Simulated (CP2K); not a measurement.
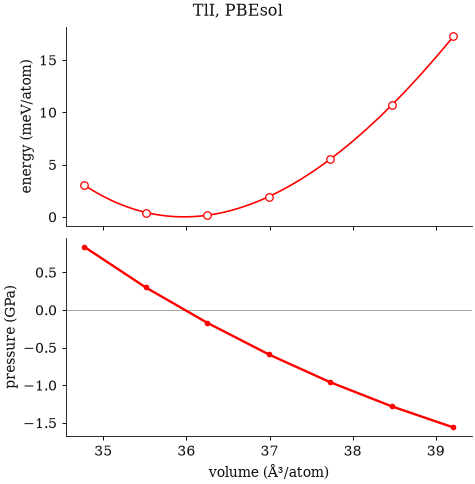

The figure shows the energy and pressure against volume for TlI, space group Pm-3m (No. 221).

Structure:
```
Tl I
1.0
     4.19800    0.00000    0.00000
     0.00000    4.19800    0.00000
     0.00000    0.00000    4.19800
Tl I
1 1
Cartesian
  0.0000 0.0000 0.0000
  2.0990 2.0990 2.0990
```

Method: DFT in Gaussian orbitals with a plane-wave density, no spin polarisation; energies at scaled volumes of the given cell, shape and fractions fixed, counted from the fit's minimum, third-order Birch-Murnaghan fit (CP2K 2026.2). Level: PBEsol.

k mesh 6×6×6; occupations Fermi–Dirac; smearing width 0.05 eV; potentials GTH PBE with UZH TZVP basis; density cutoff 6123 eV; program settings ngrids 5, basis sets Tl TZVP-MOLOPT-PBE-GTH-q13, basis sets I TZVP-MOLOPT-PBE-GTH-q7, cutoff ry 450 Ry, rel cutoff ry 60 Ry.

> What equilibrium volume and bulk modulus follow from the curve?

A third-order Birch–Murnaghan fit gives V0 = 35.97 Å³/atom, B0 = 22.7 GPa and B′ = 5.3.

> How does the pressure vary with volume?

It falls from 0.84 GPa at volume 34.77 Å³/atom to −1.56 GPa at 39.21 Å³/atom, and changes sign near 35.98 Å³/atom.

Note: spin-orbit coupling left out, heavy elements.

Run time: the PBEsol equation of state behind this (2 atoms in its input) took 3.6 min on one thread of Arm Neoverse V1. The host was shared, so the time is rough.
